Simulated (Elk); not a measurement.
# Double counting and the size of U in CmIr2

Aim: see how the moments of CmIr2 follow the form and size of the Hubbard term.

Method: PBE; all-electron APW+lo, Dirac cores, scalar-relativistic bands with second-variational spin-orbit coupling, in Elk 11.2.3 (patched build).

### 1. Starting point

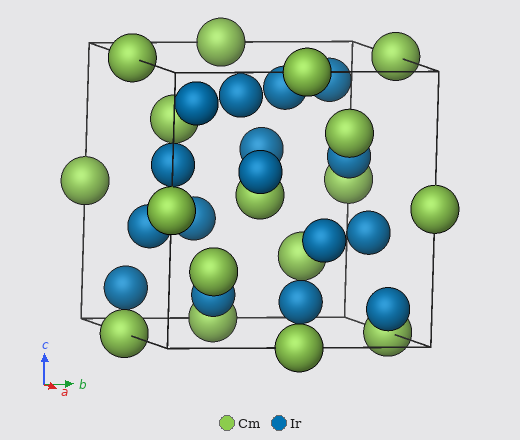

Start, viewed slightly off an axis; curium green, iridium blue. This picture shows the conventional cell, with its axes. Some periodic images of atoms are drawn too.

The settings of this session are not all sound (see the inputs), so it shows what such settings give, not the properties of the crystal.

### 2. No U

The run without a Hubbard term is the reference.

The last three numbers of an atom's line are a seed field in its sphere. It points against the wanted moment and shrinks by the factor reducebf each loop.

File elk.in:

```
tasks
  0
  15

xctype
  20

rgkmax
  7.0

nempty
  14

swidth
  0.001

reducebf
  0.7

epsengy
  1e-05

maxscl
  150

lmaxi
  3

spinorb
  .true.

cmagz
  .true.

spinpol
  .true.

sppath
  './'

avec
  0.00000000000 7.14410961415 7.14410961415
  7.14410961415 0.00000000000 7.14410961415
  7.14410961415 7.14410961415 0.00000000000

atoms
  2
  'Cm.in'
  2
  0.0000000000 0.0000000000 0.0000000000   0.000000 0.000000 -0.750000
  0.2500000000 0.2500000000 0.2500000000   0.000000 0.000000 -0.750000
  'Ir.in'
  4
  0.6250000000 0.6250000000 0.6250000000   0.000000 0.000000 0.000000
  0.1250000000 0.6250000000 0.6250000000   0.000000 0.000000 0.000000
  0.6250000000 0.6250000000 0.1250000000   0.000000 0.000000 0.000000
  0.6250000000 0.1250000000 0.6250000000   0.000000 0.000000 0.000000

ngridk
  4 4 4
```

The run is started by

```console
> OMP_NUM_THREADS=16 elk
```

Numbers of over 12 decimals in the logs are rounded to 6 here.

Output:

```text
Warning(gndstate): core states of species 2 leak from the muffin-tin :   0.1120088434E-02
Warning(chksvso): spin-orbit splittings by the second variation are low [figures from our tests cut]: local-orbitals by j (lorbdm 7 and 8, zora) mend levels alone

--- INFO.OUT ---
┌─────────────────────────┐
│ Elk code version 11.2.3 │
└─────────────────────────┘

All units are atomic (Hartree, Bohr, etc.)

┌─────────────────────────────────────────────────┐
│ Ground-state run starting from atomic densities │
└─────────────────────────────────────────────────┘

Lattice vectors :
   0.000000000       7.144109614       7.144109614
   7.144109614       0.000000000       7.144109614
   7.144109614       7.144109614       0.000000000

Species : 1 (Cm)
 parameters loaded from : Cm.in
 name : curium
 nuclear charge    :   -96.00000000
 electronic charge :    96.00000000
 atomic mass :    450253.4561
 muffin-tin radius :    3.000000000
 number of radial points in muffin-tin :   1593
 inner part over the whole radius :   0.9921970442E-02
 number on inner part of muffin-tin    :   1148
 approximate nuclear radius :   0.1109296213E-03
 number of mesh points to nuclear radius :    609
 atomic positions (lattice), magnetic fields (Cartesian) :
  1 :   0.37500000  0.37500000  0.37500000    0.00000000  0.00000000 -0.75000000
  2 :  -0.37500000 -0.37500000 -0.37500000    0.00000000  0.00000000 -0.75000000

Species : 2 (Ir)
 parameters loaded from : Ir.in
 name : iridium
 nuclear charge    :   -77.00000000
 electronic charge :    77.00000000
 atomic mass :    350390.1562
 muffin-tin radius :    2.500824177
 number of radial points in muffin-tin :   1393
 inner part over the whole radius :   0.9934736914E-02
 number on inner part of muffin-tin    :    997
 approximate nuclear radius :   0.1024342351E-03
 number of mesh points to nuclear radius :    525
 atomic positions (lattice), magnetic fields (Cartesian) :
  1 :   0.00000000  0.00000000  0.00000000    0.00000000  0.00000000  0.00000000
  2 :   0.50000000  0.00000000  0.00000000    0.00000000  0.00000000  0.00000000
  3 :   0.00000000  0.00000000  0.50000000    0.00000000  0.00000000  0.00000000
  4 :   0.00000000  0.50000000  0.00000000    0.00000000  0.00000000  0.00000000

Total number of atoms per unit cell :    6
Total muffin-tin volume :    488.2530670
 ratio of muffin-tin to unit cell volume :   0.6695309475

Spin treatment :
 spin-polarised
 spin-orbit coupling
 global magnetic field (Cartesian) :    0.000000000       0.000000000       0.000000000
 collinear magnetisation in z-direction

Number of Bravais lattice symmetries :   48
Number of crystal symmetries         :    8
Crystal has inversion symmetry
Real symmetric eigensolver will be used

k-point grid :      4     4     4
k-point offset :    0.000000000       0.000000000       0.000000000
k-point set is reduced with full crystal symmetry group
Total number of k-points :       14

Muffin-tin radius times maximum |G+k| :    7.000000000
 using average radius
Maximum |G+k| for APW functions       :    2.624459245
Maximum (1/2)|G+k|²                   :    3.443893165
Maximum |G| for potential and density :    12.00000000
Constant for pseudocharge density :    9
 order of it for each species :   16  16
 order of it for pair densities of each species (exact exchange by exxq0 0: 16) :   12   8
Radial integration step length :    1

G-vector grid sizes :     40    40    40
Number of G-vectors :    21331

Maximum angular momentum used for
 APW functions            :    8
 outer part of muffin-tin :    6
 inner part of muffin-tin :    3

Number of empty states         :     84
Total number of valence states :    322
Total number of core states    :    348

Third-order local-orbitals added for an l without core states : T
Total number of local-orbitals :    206

Exchange-correlation functional :     20     0     0
 Perdew-Burke-Ernzerhof, Phys. Rev. Lett. 77, 3865 (1996)
 gradient requirement :    1
 generalised gradient approximation (GGA)

Smearing type :    3
 Fermi-Dirac
Smearing width :   0.1000000000E-02
Effective electronic temperature (K) :    315.7750248

Mixing type :    3
 Broyden mixing, J. Phys. A: Math. Gen. 17, L317 (1984)

Kohn-Sham potential initialised from atomic data

┌──────────────────────────────┐
│ Self-consistent loop started │
└──────────────────────────────┘

┌─────────────────┐
│ Loop number : 1 │
└─────────────────┘

Energies :
 Fermi                       :     0.247334
 sum of occupied eigenvalues :     -83612.155717112
 electron kinetic            :      160382.54437709
 core electron kinetic       :      156954.54191116
 Coulomb                     :     -292117.01088385
 Coulomb potential           :     -240804.98829957
 nuclear-nuclear             :     -12181.124704563
 electron-nuclear            :     -319364.10156802
 Hartree                     :      39428.215388732
 Madelung                    :     -171714.51673406
 xc potential                :     -3188.9277717134
 xc effective B-field        :    -0.822391
 external B-field            :      0.000000
 exchange                    :     -2402.2495988269
 correlation                 :     -31.121382795454
 electron entropic           :    -0.47858452498848E-03
 total energy                :     -134167.83796696
 (external B-field energy excluded from total)

Density of states at Fermi energy :    142.3077319
 (states/Hartree/unit cell)

Estimated indirect band gap :   0.7668675471E-03
 from k-point 3 to k-point 10
Estimated direct band gap   :   0.2622528256E-02
 at k-point 3

Charges :
 core                        :    348.0000000
 valence                     :    152.0000000
 interstitial                :    9.285662305
 muffin-tins (core leakage)
  species : 1 (Cm)
   atom 1                    :    94.19141357     (  0.3880600875E-04)
   atom 2                    :    94.19141357     (  0.3880600875E-04)
  species : 2 (Ir)
   atom 1                    :    75.58287764     (  0.1203341822E-02)
   atom 2                    :    75.58287764     (  0.1203341822E-02)
   atom 3                    :    75.58287764     (  0.1203341822E-02)
   atom 4                    :    75.58287764     (  0.1203341822E-02)
 total in muffin-tins        :    490.7143377
 total calculated charge     :    499.9897494
 total charge                :    500.0000000
 error                       :   0.1025061189E-01

Moments :
 interstitial                :   0.3082954233
 muffin-tins
  species : 1 (Cm)
   atom 1                    :    6.301920617
   atom 2                    :    6.301920617
  species : 2 (Ir)
   atom 1                    :  -0.4538549224E-01
   atom 2                    :  -0.4538549224E-01
   atom 3                    :  -0.4538549224E-01
   atom 4                    :  -0.4538549224E-01
 total in muffin-tins        :    12.42229927
 total moment                :    12.73059469

[... earlier loops left out ...]

┌──────────────────┐
│ Loop number : 27 │
└──────────────────┘

Energies :
 Fermi                       :     0.425695
 sum of occupied eigenvalues :     -83543.359447294
 electron kinetic            :      160414.37974480
 core electron kinetic       :      156959.13815900
 Coulomb                     :     -292145.34017344
 Coulomb potential           :     -240770.84858444
 nuclear-nuclear             :     -12181.124704563
 electron-nuclear            :     -319455.98954357
 Hartree                     :      39491.774074688
 Madelung                    :     -171759.91588123
 xc potential                :     -3186.0222164519
 xc effective B-field        :    -0.868379
 external B-field            :      0.000000
 exchange                    :     -2403.7800755207
 correlation                 :     -31.125549674985
 electron entropic           :    -0.51586866719253E-03
 total energy                :     -134165.86656971
 (external B-field energy excluded from total)

Density of states at Fermi energy :    160.6919131
 (states/Hartree/unit cell)

Estimated indirect band gap :   0.1330219993E-02
 from k-point 10 to k-point 3
Estimated direct band gap   :   0.2259743733E-02
 at k-point 3

Charges :
 core                        :    348.0000000
 valence                     :    152.0000000
 interstitial                :    8.802394296
 muffin-tins (core leakage)
  species : 1 (Cm)
   atom 1                    :    94.56167722     (  0.3635004387E-04)
   atom 2                    :    94.56167722     (  0.3635004387E-04)
  species : 2 (Ir)
   atom 1                    :    75.51856282     (  0.1120088434E-02)
   atom 2                    :    75.51856282     (  0.1120088434E-02)
   atom 3                    :    75.51856282     (  0.1120088434E-02)
   atom 4                    :    75.51856282     (  0.1120088434E-02)
 total in muffin-tins        :    491.1976057
 total calculated charge     :    499.9901652
 total charge                :    500.0000000
 error                       :   0.9834781180E-02

Moments :
 interstitial                :   0.2754012457
 muffin-tins
  species : 1 (Cm)
   atom 1                    :    6.478564797
   atom 2                    :    6.478564797
  species : 2 (Ir)
   atom 1                    :  -0.5183250637E-01
   atom 2                    :  -0.5183250637E-01
   atom 3                    :  -0.5183250637E-01
   atom 4                    :  -0.5183250637E-01
 total in muffin-tins        :    12.74979957
 total moment                :    13.02520081

┌──────────────────────────────┐
│ Self-consistent loop stopped │
└──────────────────────────────┘

Warning : core states of species 2 leak from the muffin-tin :   0.1120088434E-02

Wrote STATE.OUT
```

The job ended after 11 min (16 threads of Arm Neoverse N1, shared host; peak memory 5.9 GiB; 3.5 h of CPU time).

Spin moment in the muffin-tin sphere by atom:

| atom | spin moment in the muffin-tin sphere (μB) |
| --- | --- |
| Cm1 | 6.48 |
| Cm2 | 6.48 |
| Ir3 | -0.05 |
| Ir4 | -0.05 |
| Ir5 | -0.05 |
| Ir6 | -0.05 |

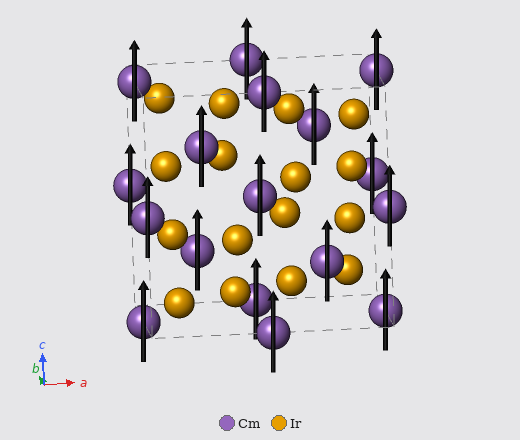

Spin moment in the muffin-tin sphere as arrows, the longest 6.48 μB. Up and down stand for the sign. Arrows give size and sign along the axis of quantisation, drawn up and down the page. Some periodic images of atoms are drawn too.

This step gave:

```
density of states at the Fermi level : 5.905 states/eV/cell
moment between the spheres           : 0.2754 μB
magnetization                        : 13.03 μB
final state                          : ferromagnetic
```

After 27 cycles the largest moment stands at 6.48 μB.

Orbital moment <L> in the sphere by atom:

| atom | x (μB) | y (μB) | z (μB) | size |
| --- | --- | --- | --- | --- |
| Cm1 | 0.000 | 0.000 | 0.223 | 0.223 |
| Cm2 | 0.000 | 0.000 | 0.223 | 0.223 |
| Ir3 | -0.001 | -0.001 | -0.013 | 0.013 |
| Ir4 | 0.001 | -0.001 | -0.013 | 0.013 |
| Ir5 | 0.001 | 0.001 | -0.013 | 0.013 |
| Ir6 | -0.001 | 0.001 | -0.013 | 0.013 |

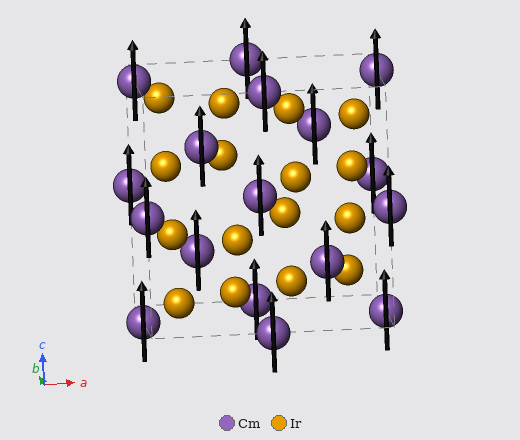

Orbital moment <L> in the sphere as arrows, the longest 0.223 μB. Some periodic images of atoms are drawn too.

(Continued in part 2 of 3.)

[Logs and program files are shortened in this print: banners, set-up blocks, solver, clock and traceback lines can be left out without a mark of their own.]

[Logs are printed without paths, hosts, clocks, repeated set-up lines and the standing remarks that a program may print on its own settings, such as how far it seeks lower states.]

[Hosts, paths, dates, database ids (printed as entryN), source tags and the programs' standing remarks are cut or masked in the printed files.]

[Where a cell is said to come from a database of computed structures, the database is the Materials Project.]
